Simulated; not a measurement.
# MgI2: one molecule under many settings

Aim: run MgI2 under a spread of inputs, and see what each costs and gives.

Method: the settings change from run to run; program: unnamed code, Gaussian basis.

1 further run of the same task is left out (it didn't finish). Runs told in other sessions of the task aren't counted.

**1. The relaxed structure**

The structure was relaxed beforehand with r2SCAN-D4 in a triple-zeta def2 set. I takes a core potential in def2 sets; no spin-orbit term is included.

3 atoms, charge 0, spin multiplicity 1.

Atoms are counted from 1 here; the program's logs count them from 0.

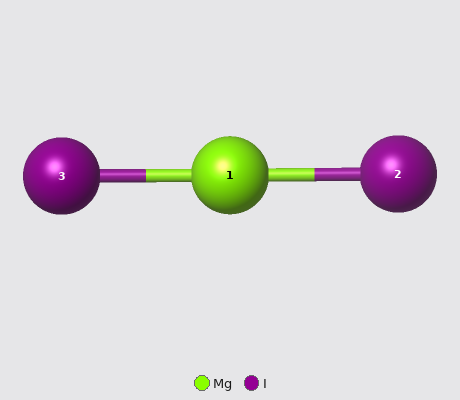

The structure; magnesium green, iodine purple; atoms are numbered from 1 in the order of the file.

**2. B97M-V/def2-SVPD**

in.yaml reads:

```yaml
crystal:
  periodic: [false, false, false]
  atoms:
    - {symbol: Mg, position_ang: [-0.002229, -0.001285, -0.000025]}
    - {symbol: I, position_ang: [-0.015317, -0.019684, 2.529642]}
    - {symbol: I, position_ang: [0.017536, 0.020969, -2.529617]}
basis:
  gaussian: {orbitals: def2-SVPD}
hamiltonian: {xc: {name: B97M-V}}
scf: {omitted_lower_state_checks: [starts]}
```

Started as:

```bash
dft run in.yaml --threads 4 --pin off --events-out ev --progress --plain --max-ram 3916MiB
```

Log (excerpt; [...] marks lines left out):

```text
Functional definition: B97M-V
  name "B97M-V"
  cite "Mardirossian & Head-Gordon, J. Chem. Phys. 142, 074111 (2015) doi:10.1063/1.4907719"
  cite "Becke, J. Chem. Phys. 107, 8554 (1997) doi:10.1063/1.475007"
  cite "Vydrov & Van Voorhis, J. Chem. Phys. 133, 244103 (2010) doi:10.1063/1.3521275"
  # Of w^i u^j: cxij and so on, Table III.
[...]
  gx(w, u) = cx00 + cx01*u + cx02*u^2 + (cx10 + cx11*u)*w
  gss(w, u) = css00 + css02*u^2 + css10*w + (css32*w^3 + css42*w^4)*u^2
  gos(w, u) = cos00 + cos01*u + cos03*u^3 + cos10*w + cos32*w^3*u^2
[...]
      + integral(e_c_pw_mod_opposite_spin*gos(b97_w_opposite, b97_u_opposite)) + vv10(b, c)
[...]
970 factors; their error is unknown
[...]
mean field -21645.98870954 eV, -795.4754128977 hartree, gradient 6.2e-5 eV, S^2 0.000000; 0 other end points of the search recorded, 0 dependent functions left out
reference -21645.98879844 eV, -795.4754161644 hartree; 31, 31 occupied and 60, 60 virtual orbitals, 970 factors
Total energy: -21645.98879844 eV, -795.4754161644 hartree
Checks for a lower state left out: starts
```

Run time: 3.7 s. Hardware: 4 threads of Arm Neoverse V1, shared host.

**3. PBE/def2-mTZVP**

Set apart from the defaults: the search for lower states set to light.

in.yaml: that of step 2 with these lines changed.

```diff
@@ -7,4 +7,4 @@
 basis:
-  gaussian: {orbitals: def2-SVPD}
-hamiltonian: {xc: {name: B97M-V}}
-scf: {omitted_lower_state_checks: [starts]}
+  gaussian: {orbitals: def2-mTZVP}
+hamiltonian: {xc: {name: PBE}}
+scf: {lower_state_search: light}
```

Launched as before.

Log:

```text
Functional definition: PBE
  name "PBE"
  cite "Perdew, Burke & Ernzerhof, Phys. Rev. Lett. 77, 3865 (1996) doi:10.1103/PhysRevLett.77.3865"
  parent pbe
  parameter kappa = 0.804
  parameter beta = 0.06672455060314922
  exchange = pbe_x(kappa = kappa, mu = beta*pi^2/3)
  correlation = pbe_c(beta = beta)
811 factors; their error is unknown
mean field evaluation 1: about -21639.7989 eV, gradient 1.8e1 eV
mean field evaluation 2: about -21637.8634 eV, gradient 3.2e1 eV
mean field evaluation 4: about -21641.0263 eV, gradient 1.4e0 eV
mean field evaluation 8: about -21641.0129 eV, gradient 8.4e-3 eV
mean field -21641.01293724 eV, -795.2925566380 hartree, gradient 8.0e-6 eV, S^2 0.000000; 0 other end points of the search recorded, 0 dependent functions left out
reference -21641.01296981 eV, -795.2925578350 hartree; 31, 31 occupied and 55, 55 virtual orbitals, 811 factors
Total energy: -21641.01296981 eV, -795.2925578350 hartree
```

Run time: 0.55 s. Hardware: 4 threads of Arm Neoverse V1, shared host.

**4. wB97M-V/def2-TZVP**

Set apart from the defaults: coordinates scaled by 1.25, the search for lower states set to off.

in.yaml reads:

```yaml
crystal:
  periodic: [false, false, false]
  atoms:
    - {symbol: Mg, position_ang: [-0.002786, -0.001606, -0.000031]}
    - {symbol: I, position_ang: [-0.019146, -0.024605, 3.162052]}
    - {symbol: I, position_ang: [0.021919, 0.026211, -3.162021]}
basis:
  gaussian: {orbitals: def2-TZVP}
hamiltonian: {xc: {name: wB97M-V}}
scf: {lower_state_search: off}
```

Launched as before.

Log (excerpt; [...] marks lines left out):

```text
Functional definition: wB97M-V
  name "wB97M-V"
  cite "Mardirossian & Head-Gordon, J. Chem. Phys. 144, 214110 (2016) doi:10.1063/1.4952647"
  cite "Becke, J. Chem. Phys. 107, 8554 (1997) doi:10.1063/1.475007"
  cite "Vydrov & Van Voorhis, J. Chem. Phys. 133, 244103 (2010) doi:10.1063/1.3521275"
  # Of w^i u^j: cxij and so on, Table III.
[...]
  gx(w, u) = 1 - cx + cx01*u + cx10*w
  gss(w, u) = css00 + css04*u^4 + css10*w + css20*w^2 + css43*w^4*u^3
  gos(w, u) = cos00 + cos10*w + (cos20 + cos21*u)*w^2 + (cos60 + cos61*u)*w^6
[...]
      + integral(e_c_pw_mod_opposite_spin*gos(b97_w_opposite, b97_u_opposite)) + vv10(b, c)
[...]
1066 factors; their error is unknown
217 factors; integrals over basis functions are off by at most 6.1e-5 eV
[...]
mean field -21647.29517861 eV, -795.5234247501 hartree, gradient 1.7e-6 eV, S^2 0.000000; 0 other end points of the search recorded, 0 dependent functions left out
reference -21647.29522034 eV, -795.5234262838 hartree; 31, 31 occupied and 101, 101 virtual orbitals, 1066 factors
Total energy: -21647.29522034 eV, -795.5234262838 hartree
Checks for a lower state left out: stability, starts, cluster_reference, orbital_swaps, neighbouring_geometries, increment
```

Run time: 2.8 s. Hardware: 4 threads of Arm Neoverse V1, shared host.

**5. B3LYP5/def2-TZVP**

Options: charge -1, multiplicity 2, relativity set to scalar.

in.yaml reads:

```yaml
crystal:
  periodic: [false, false, false]
  atoms:
    - {symbol: Mg, position_ang: [-0.002229, -0.001285, -0.000025]}
    - {symbol: I, position_ang: [-0.015317, -0.019684, 2.529642]}
    - {symbol: I, position_ang: [0.017536, 0.020969, -2.529617]}
basis:
  gaussian: {orbitals: def2-TZVP}
total_charge: -1
magnetization: {spin_polarized: true, initial_magnetization: 1}
hamiltonian: {xc: {name: B3LYP5}, pseudopotentials: {relativity: scalar}}
```

The command is unchanged.

Log (excerpt; [...] marks lines left out):

```text
Functional definition: B3LYP5
  name "B3LYP5"
  cite "Stephens, Devlin, Chabalowski & Frisch, J. Phys. Chem. 98, 11623 (1994) doi:10.1021/j100096a001"
  cite "Becke, Phys. Rev. A 38, 3098 (1988) doi:10.1103/PhysRevA.38.3098"
  cite "Lee, Yang & Parr, Phys. Rev. B 37, 785 (1988) doi:10.1103/PhysRevB.37.785"
  cite "Vosko, Wilk & Nusair, Can. J. Phys. 58, 1200 (1980) doi:10.1139/p80-159"
[...]
1240 factors; integrals over basis functions are off by at most 4.5e-4 eV
[...]
mean field -21657.97234992 eV, -795.9158035587 hartree, gradient 3.9e-5 eV, S^2 0.751651; 2 other end points of the search recorded, 0 dependent functions left out
reference -21657.97254249 eV, -795.9158106356 hartree; 32, 31 occupied and 100, 101 virtual orbitals, 1240 factors
Total energy: -21657.97254249 eV, -795.9158106356 hartree
Relativity: scalar
```

Wall time 3.8 s (4 threads of Arm Neoverse V1, shared host).

⟨S²⟩ 0.752.

**6. The runs in one table**

```
            level  charge  multiplicity  geometry  functions  energy (eV)    time
 B97M-V/def2-SVPD       0             1   relaxed         91   -21645.989   3.7 s
   PBE/def2-mTZVP       0             1   relaxed         86   -21641.013  0.55 s
wB97M-V/def2-TZVP       0             1    scaled        132   -21647.295   2.8 s
 B3LYP5/def2-TZVP      -1             2   relaxed        132   -21657.973   3.8 s
```

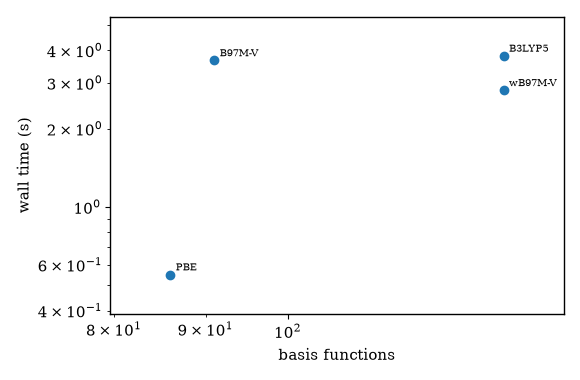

Wall time against the number of basis functions (shared host).

**7. Summary of results**

| quantity | value |
| --- | --- |
| runs | 4 |
| quickest | PBE/def2-mTZVP, 0.55 s |
| slowest | B3LYP5/def2-TZVP, 3.8 s |
| spread of total energies, same state and geometry | 5.0 eV |

In words: Run time spans a factor of 7, from PBE/def2-mTZVP to B3LYP5/def2-TZVP. The jobs differ in tasks and options as well as level. Total energies at one charge and spin differ by 5 eV between levels, so only differences within one level mean anything.
